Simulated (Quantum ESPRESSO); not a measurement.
# SrCl2 (Fm-3m): functionals and potentials for phonons

How much do the vibrations of SrCl2 (Fm-3m) move from one level of theory to another?

Program: Quantum ESPRESSO 7.5. Level of theory: DFT LDA, scalar-relativistic, plane waves, PseudoDojo norm-conserving pseudopotentials. Results are calculated unless marked as measured.

### Step 1. The structure

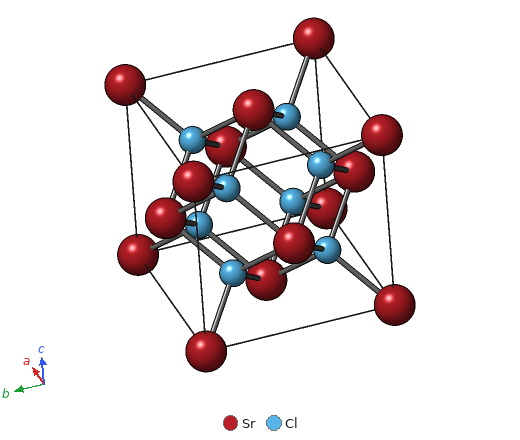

The cell as given, from a free direction (strontium red, chlorine blue). This picture shows the conventional cell, with its axes. Some periodic images of atoms are drawn too.

### Step 2. A first look

Before anything dear is run, a loose run with smearing shows whether this is a metal and how far the cell is from rest.

probe.in reads:

```
 &control
    calculation='scf',
    prefix='x',
    outdir='./tmp',
    pseudo_dir='./pseudo',
    tprnfor=.true.,
    tstress=.true.,
    verbosity='high',
 /
 &system
    ibrav=0,
    nat=3,
    ntyp=2,
    ecutwfc=68.0,
    occupations='smearing',
    smearing='gaussian',
    degauss=0.01,
 /
 &electrons
    conv_thr=1.0d-07,
    mixing_beta=0.7,
    electron_maxstep=100,
 /
ATOMIC_SPECIES
 Sr     87.6200  Sr.upf
 Cl     35.4500  Cl.upf
CELL_PARAMETERS angstrom
     0.000000000    3.488350000    3.488350000
     3.488350000    0.000000000    3.488350000
     3.488350000    3.488350000    0.000000000
ATOMIC_POSITIONS crystal
 Sr     0.000000000   0.000000000   0.000000000
 Cl     0.250000000   0.250000000   0.250000000
 Cl     0.750000000   0.750000000   0.750000000
K_POINTS automatic
 4 4 4 0 0 0
```

Run with:

```sh
$ OMP_NUM_THREADS=1 mpirun -n 4 pw.x -nk 4 -in probe.in > probe.out
```

What it wrote:

```text
[banners, grids, parts of the stress and lines that vanish by symmetry left out]
Program PWSCF v.7.5
     Message from routine setup:
     using ibrav=0 with symmetry is DISCOURAGED, use correct ibrav instead
[...]
kinetic-energy cutoff     =      68.0000  Ry
     charge density cutoff     =     272.0000  Ry
     scf convergence threshold =      1.0E-07
[...]
Exchange-correlation= SLA  PW   NOGX NOGC
                           (   1   4   0   0   0   0   0)
[...]
48 Sym. Ops., with inversion, found
[...]
(     0          1          0      )
                  (     0          0          1      )
[...]
( -0.0000000  1.0000000  0.0000000 )
                  ( -0.0000000  0.0000000  1.0000000 )
[...]
(     1          0         -1      )
                  (     0          0         -1      )
[...]
(    -1          1          0      )
                  (     0          1         -1      )
[...]
( -1.0000000  0.0000000 -0.0000000 )
                  ( -0.0000000  1.0000000 -0.0000000 )
[...]
number of k points=     8  Gaussian smearing, width (Ry)=  0.0100
[...]
End of self-consistent calculation
[...]
the Fermi energy is     4.6284 ev
!    total energy              =    -134.69796268 Ry
[...]
convergence has been achieved in   7 iterations
[...]
atom    1 type  1   force =     0.00000000    0.00000000    0.00000000
     atom    2 type  2   force =    -0.00000000    0.00000000    0.00000000
     atom    3 type  2   force =     0.00000000   -0.00000000   -0.00000000
[...]
Total force =     0.000000     Total SCF correction =     0.000000
[...]
total   stress  (Ry/bohr**3)                   (kbar)     P=      -28.76
[...]
XML data file, charge density, pseudopotentials, collected wavefunctions

   JOB DONE.
```

Run time: 6.3 s. Hardware: 4 MPI ranks of Intel Xeon at 2.70GHz, shared host.

Numbers from this step:

```
volume per atom   : 28.30 Å³
pressure          : -2.876 GPa
gap on the k-mesh : 4.881 eV
```

A gap of 4.9 eV opens on this mesh, so the crystal is taken as an insulator; the start stands at -2.9 GPa.

### Step 3. Relaxation

The relaxation runs at a cutoff a fifth above that of the response, since stress converges more slowly with the basis than frequencies do. Forces and stress are brought to rest with tight thresholds.

relax.in reads:

```
 &control
    calculation='vc-relax',
    prefix='x',
    outdir='./tmp',
    pseudo_dir='./pseudo',
    tprnfor=.true.,
    tstress=.true.,
    forc_conv_thr=2.0d-05,
    etot_conv_thr=1.0d-07,
    nstep=40,
 /
 &system
    ibrav=0,
    nat=3,
    ntyp=2,
    ecutwfc=82,
    occupations='fixed',
    nbnd=14,
 /
 &electrons
    conv_thr=1.0d-11,
    mixing_beta=0.7,
    electron_maxstep=100,
 /
 &ions
 /
 &cell
    press_conv_thr=0.2,
 /
ATOMIC_SPECIES
 Sr     87.6200  Sr.upf
 Cl     35.4500  Cl.upf
CELL_PARAMETERS angstrom
     0.000000000    3.488350000    3.488350000
     3.488350000    0.000000000    3.488350000
     3.488350000    3.488350000    0.000000000
ATOMIC_POSITIONS crystal
 Sr     0.000000000   0.000000000   0.000000000
 Cl     0.250000000   0.250000000   0.250000000
 Cl     0.750000000   0.750000000   0.750000000
K_POINTS automatic
 6 6 6 0 0 0
```

Run with:

```sh
$ OMP_NUM_THREADS=1 mpirun -n 4 pw.x -nk 4 -in relax.in > relax.out
```

What it wrote:

```text
[banners, grids, parts of the stress and lines that vanish by symmetry left out]
[banner, memory and clock lines left out]
Program PWSCF v.7.5

[...]
kinetic-energy cutoff     =      82.0000  Ry
     charge density cutoff     =     328.0000  Ry
     scf convergence threshold =      1.0E-11
[...]
energy convergence thresh.=      1.0E-07
     force convergence thresh. =      2.0E-05
     press convergence thresh. =      2.0E-01
     Exchange-correlation= SLA  PW   NOGX NOGC
                           (   1   4   0   0   0   0   0)
[...]
48 Sym. Ops., with inversion, found
[...]
number of k points=    16
[...]
End of self-consistent calculation
[...]
highest occupied, lowest unoccupied level (ev):     2.9005    7.7817
!    total energy              =    -134.69799361 Ry
[...]
convergence has been achieved in  11 iterations
[...]
atom    1 type  1   force =     0.00000000    0.00000000   -0.00000000
     atom    2 type  2   force =     0.00000000    0.00000000   -0.00000000
     atom    3 type  2   force =    -0.00000000   -0.00000000    0.00000000
     Total force =     0.000000     Total SCF correction =     0.000000
[...]
total   stress  (Ry/bohr**3)                   (kbar)     P=      -28.67
[...]
number of bfgs steps    =   0
[...]
CELL_PARAMETERS (angstrom)
[...]
ATOMIC_POSITIONS (crystal)
Sr              -0.0000000000       -0.0000000000        0.0000000000
Cl               0.2500000000        0.2500000000        0.2500000000
Cl               0.7500000000        0.7500000000        0.7500000000
[...]
New effective cutoffs (rho, wfc):  331.19   82.80
[...]
End of self-consistent calculation
[...]
highest occupied, lowest unoccupied level (ev):     3.0421    7.9785
!    total energy              =    -134.69948834 Ry
[...]
convergence has been achieved in   7 iterations
[...]
atom    1 type  1   force =    -0.00000000    0.00000000    0.00000000
     atom    2 type  2   force =    -0.00000000   -0.00000000    0.00000000
     atom    3 type  2   force =     0.00000000    0.00000000    0.00000000
     Total force =     0.000000     Total SCF correction =     0.000000
[...]
total   stress  (Ry/bohr**3)                   (kbar)     P=      -24.04
[...]
number of bfgs steps    =   1
[...]
WARNING: bfgs curvature condition failed, Theta= 0.964
[...]
CELL_PARAMETERS (angstrom)
[...]
ATOMIC_POSITIONS (crystal)
Sr               0.0000000000        0.0000000000       -0.0000000000
[...]
New effective cutoffs (rho, wfc):  336.10   84.03
[...]
End of self-consistent calculation
[...]
highest occupied, lowest unoccupied level (ev):     3.2606    8.2810
!    total energy              =    -134.70119137 Ry
[...]
convergence has been achieved in   7 iterations
[...]
atom    1 type  1   force =     0.00000000    0.00000000    0.00000000
     atom    2 type  2   force =    -0.00000000    0.00000000    0.00000000
     atom    3 type  2   force =     0.00000000    0.00000000   -0.00000000
     Total force =     0.000000     Total SCF correction =     0.000000
[...]
total   stress  (Ry/bohr**3)                   (kbar)     P=      -16.38
[...]
number of bfgs steps    =   2
[...]
CELL_PARAMETERS (angstrom)
[...]
ATOMIC_POSITIONS (crystal)
[...]
New effective cutoffs (rho, wfc):  345.47   86.37
[...]
End of self-consistent calculation
[...]
highest occupied, lowest unoccupied level (ev):     3.6835    8.7862
!    total energy              =    -134.70246386 Ry
[...]
convergence has been achieved in   7 iterations
[...]
atom    1 type  1   force =     0.00000000    0.00000000    0.00000000
     atom    2 type  2   force =     0.00000000   -0.00000000   -0.00000000
     atom    3 type  2   force =    -0.00000000    0.00000000    0.00000000
     Total force =     0.000000     Total SCF correction =     0.000000
[...]
total   stress  (Ry/bohr**3)                   (kbar)     P=        0.24
[...]
number of bfgs steps    =   4
[...]
CELL_PARAMETERS (angstrom)
[...]
ATOMIC_POSITIONS (crystal)
[...]
New effective cutoffs (rho, wfc):  345.34   86.34
[...]
End of self-consistent calculation
[...]
highest occupied, lowest unoccupied level (ev):     3.6777    8.7809
!    total energy              =    -134.70246409 Ry
[...]
convergence has been achieved in   5 iterations
[...]
atom    1 type  1   force =    -0.00000000    0.00000000   -0.00000000
     atom    2 type  2   force =     0.00000000   -0.00000000   -0.00000000
     atom    3 type  2   force =    -0.00000000    0.00000000   -0.00000000
     Total force =     0.000000     Total SCF correction =     0.000000
[...]
total   stress  (Ry/bohr**3)                   (kbar)     P=       -0.00
[...]
number of bfgs steps    =   5
[...]
small trust_radius: resetting bfgs history
[...]
CELL_PARAMETERS (angstrom)
[...]
ATOMIC_POSITIONS (crystal)
[...]
New effective cutoffs (rho, wfc):  345.35   86.34
[...]
End of self-consistent calculation
[...]
highest occupied, lowest unoccupied level (ev):     3.6777    8.7809
!    total energy              =    -134.70246409 Ry
[...]
convergence has been achieved in   2 iterations
[...]
atom    1 type  1   force =     0.00000000    0.00000000    0.00000000
     atom    2 type  2   force =     0.00000000    0.00000000    0.00000000
     atom    3 type  2   force =     0.00000000    0.00000000    0.00000000
     Total force =     0.000000     Total SCF correction =     0.000000
[...]
total   stress  (Ry/bohr**3)                   (kbar)     P=       -0.00
[...]
bfgs converged in   7 scf cycles and   6 bfgs steps
[...]
End of BFGS Geometry Optimization
     Final enthalpy           =    -134.7024640904 Ry
     File ./tmp/x.bfgs deleted, as requested
[...]
CELL_PARAMETERS (angstrom)
[...]
ATOMIC_POSITIONS (crystal)
[...]
Cl               0.2500000000        0.2500000000        0.2500000000
Cl               0.7500000000        0.7500000000        0.7500000000
[...]
Final scf calculation at the relaxed structure.
[...]
kinetic-energy cutoff     =      82.0000  Ry
     charge density cutoff     =     328.0000  Ry
     scf convergence threshold =      1.0E-13
[...]
press convergence thresh. =      2.0E-01
     Exchange-correlation= SLA  PW   NOGX NOGC
                           (   1   4   0   0   0   0   0)
[...]
48 Sym. Ops., with inversion, found
[...]
number of k points=    16
[...]
c_bands:  2 eigenvalues not converged
[...]
End of self-consistent calculation
[...]
highest occupied, lowest unoccupied level (ev):     3.6777    8.7809
!    total energy              =    -134.70245609 Ry
[...]
convergence has been achieved in  11 iterations
[...]
atom    1 type  1   force =     0.00000000   -0.00000000    0.00000000
     atom    2 type  2   force =     0.00000000   -0.00000000    0.00000000
     atom    3 type  2   force =    -0.00000000    0.00000000   -0.00000000
     Total force =     0.000000     Total SCF correction =     0.000000
[...]
total   stress  (Ry/bohr**3)                   (kbar)     P=       -0.01
[...]
XML data file, charge density, pseudopotentials, collected wavefunctions
```

Wall time 67 s (4 MPI ranks).

The steps of the relaxation:

| step | energy less that of the first step (eV) | largest force (eV/Å) | pressure (GPa) | volume (Å³) |
| --- | --- | --- | --- | --- |
| 1 | 0.0000 | 0.0000 | -2.87 | 84.90 |
| 2 | -0.0203 | 0.0000 | -2.40 | 83.66 |
| 3 | -0.0435 | 0.0000 | -1.64 | 81.83 |
| 4 | -0.0603 | 0.0000 | -0.31 | 79.14 |
| 5 | -0.0608 | 0.0000 | 0.02 | 78.53 |
| 6 | -0.0608 | 0.0000 | 0.00 | 78.57 |
| 7 | -0.0608 | 0.0000 | 0.00 | 78.57 |
| 8 | -0.0607 | 0.0000 | 0.00 | 78.57 |

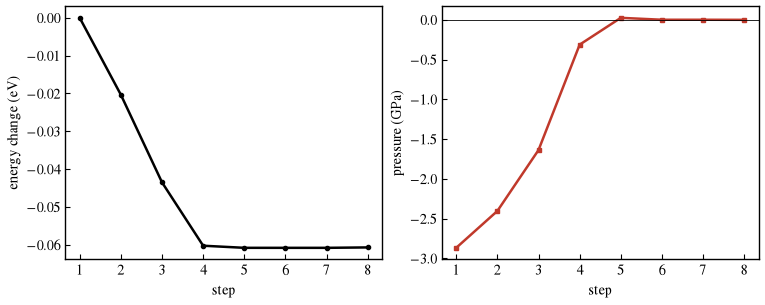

Energy and pressure along the relaxation.

| conventional cell, symmetrised | before | after | change |
| --- | --- | --- | --- |
| a (Å) | 6.977 | 6.799 | -2.5 % |
| b (Å) | 6.977 | 6.799 | -2.5 % |
| c (Å) | 6.977 | 6.799 | -2.5 % |
| volume (Å³/atom) | 28.30 | 26.19 | -7.5 % |

Final coordinates:

```
Sr Cl
1.0
     0.00000    3.39944    3.39944
     3.39944    0.00000    3.39944
     3.39944    3.39944    0.00000
Sr Cl
1 2
Direct
  0.00000 0.00000 0.00000
  0.25000 0.25000 0.25000
  0.75000 0.75000 0.75000
```

The last row of the table of steps is pw.x's closing run on a basis chosen anew for the final cell, so its energy can jump.

Numbers from this step:

| Item | Value |
| --- | --- |
| volume per atom | 26.19 Å³ |
| pressure | -0.001 GPa |
| gap on the k-mesh | 5.103 eV |

The volume changes by -7.5 % from the cell with which this run began.

### Step 4. Ground state

Perturbation theory inherits every error of the wavefunctions, so the threshold is set near the limit of the arithmetic. With a gap, occupations are fixed, which also allows the response to an electric field.

scf.in reads:

```
 &control
    calculation='scf',
    prefix='x',
    outdir='./tmp',
    pseudo_dir='./pseudo',
    tprnfor=.true.,
    tstress=.true.,
 /
 &system
    ibrav=0,
    nat=3,
    ntyp=2,
    ecutwfc=68.0,
    occupations='fixed',
    nbnd=14,
 /
 &electrons
    conv_thr=1.0d-12,
    mixing_beta=0.7,
    electron_maxstep=100,
 /
ATOMIC_SPECIES
 Sr     87.6200  Sr.upf
 Cl     35.4500  Cl.upf
CELL_PARAMETERS angstrom
     0.000000000    3.399443872    3.399443872
     3.399443872    0.000000000    3.399443872
     3.399443872    3.399443872    0.000000000
ATOMIC_POSITIONS crystal
 Sr     0.000000000   0.000000000   0.000000000
 Cl     0.250000000   0.250000000   0.250000000
 Cl     0.750000000   0.750000000   0.750000000
K_POINTS automatic
 6 6 6 0 0 0
```

Run with:

```sh
$ OMP_NUM_THREADS=1 mpirun -n 4 pw.x -nk 4 -in scf.in > scf.out
```

What it wrote:

```text
[banners, grids, parts of the stress and lines that vanish by symmetry left out]
[banner, memory and clock lines left out]
Program PWSCF v.7.5

[...]
kinetic-energy cutoff     =      68.0000  Ry
     charge density cutoff     =     272.0000  Ry
     scf convergence threshold =      1.0E-12
[...]
Exchange-correlation= SLA  PW   NOGX NOGC
                           (   1   4   0   0   0   0   0)
[...]
48 Sym. Ops., with inversion, found
[...]
number of k points=    16
[...]
End of self-consistent calculation
[...]
highest occupied, lowest unoccupied level (ev):     3.6777    8.7810
!    total energy              =    -134.70243084 Ry
[...]
convergence has been achieved in  11 iterations
[...]
atom    1 type  1   force =    -0.00000000    0.00000000   -0.00000000
     atom    2 type  2   force =     0.00000000   -0.00000000    0.00000000
     atom    3 type  2   force =    -0.00000000    0.00000000   -0.00000000
     Total force =     0.000000     Total SCF correction =     0.000000
[...]
total   stress  (Ry/bohr**3)                   (kbar)     P=       -0.03
[...]
XML data file, charge density, pseudopotentials, collected wavefunctions
```

Run time: 9.9 s. Hardware: 4 MPI ranks.

Numbers from this step:

* pressure: -0.003000 GPa

The cell stands at -0.0030 GPa, close enough for phonons.

(Continued in part 2 of 4.)

[Host names and launcher messages were left out of these logs when they were recorded.]

[Logs are printed without paths, hosts, clocks, repeated set-up lines and the standing remarks that a program may print on its own settings, such as how far it seeks lower states.]

[Hosts, paths, dates, database ids (printed as entryN), source tags and the programs' standing remarks are cut or masked in the printed files.]
